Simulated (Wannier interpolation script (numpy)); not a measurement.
# Spin Hall conductivity of Rh

Rhodium (Rh) in the cubic space group Fm3̄m, a = 3.796 Å. PBE with spin–orbit coupling in the unnamed code, Wannier interpolation from 5 × 5 × 5 to 115 × 115 × 115 k-points, with Fermi occupations at 300 K. σ^z_xy is the flow along x of spin along z, driven by a field along y. Values are in (ħ/e) S/cm and double in the other common unit, ħ/2e. In this cubic crystal one number holds for every such set of perpendicular axes, up to the sign.

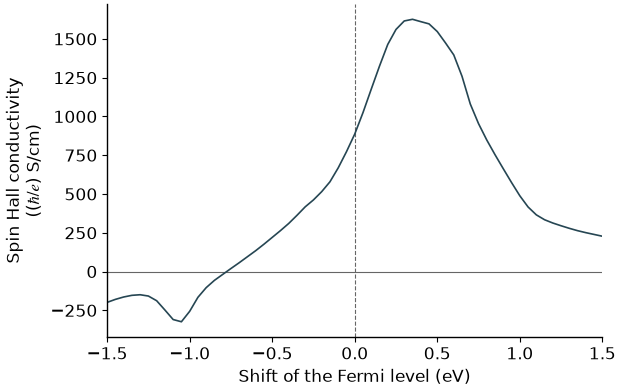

The spin Hall conductivity of the neutral crystal, at zero shift, is 886 (ħ/e) S/cm. A shift by up to 0.1 eV either way takes it anywhere between 669 and 1180 (ħ/e) S/cm. The curve crosses zero at about −0.80 eV. The curve lies farthest from zero at +0.35 eV, with 1630 (ħ/e) S/cm. Other potentials or Wannier functions can move such values by a tenth or more. Across the transition series the intrinsic value tends to be negative up to about half filling of the d shell and positive beyond. Rh, with 9 valence electrons, follows that rule. The bands are held fixed while the Fermi level moves. Only the intrinsic part is computed, which comes from the bands of the perfect crystal; scattering at impurities adds to it in experiment.

The run (Wannier interpolation script, sums over meshes up to 115×115×115, PBE, spin-orbit, Rh, 1 atom, k-mesh 5×5×5, cutoff 420 eV) took 36 s on 2 threads of Arm Neoverse V1, shared host. The earlier runs whose files it reads are not counted.
